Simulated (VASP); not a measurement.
# Electron bands of GaS, by element

GaS in the hexagonal space group P6₃/mmc; a = 3.585 Å and c = 15.500 Å. Calculated in VASP with the PBE functional and spin–orbit coupling (6 × 6 × 2 k-points). The size of the dots shows how much of each state lies on each element, as shares of the weight projected on atoms.

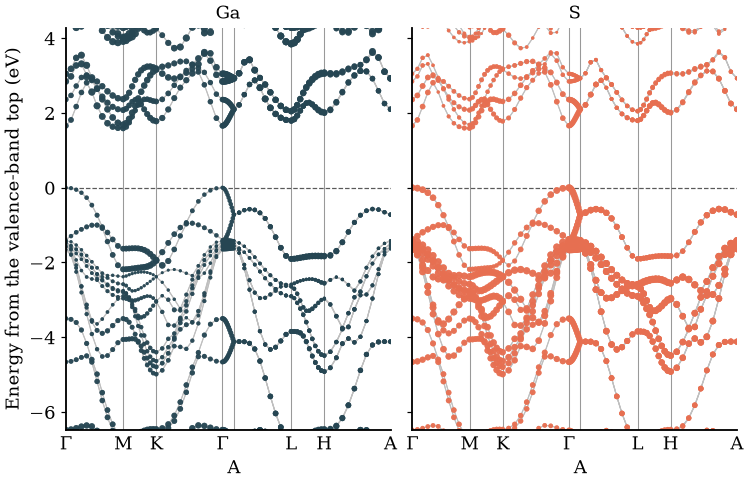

At the valence-band top, at Γ, 74 % of the weight lies on S and 26 % on Ga. At the conduction-band bottom, at M, 57 % of the weight lies on Ga and 43 % on S. Along this path the valence-band top lies at Γ and the conduction-band bottom at M. That makes an indirect gap of 1.59 eV. Vertical transitions start at 1.66 eV, at Γ. PBE as a rule gives too small a gap, so the measured one is probably larger.

The run (VASP, SCF and bands, PBE, spin-orbit, GaS, 8 atoms, k-mesh 6×6×2, cutoff 400 eV) took 4 min on 8 MPI ranks of Intel Xeon 6975P-C (Granite Rapids), shared host.
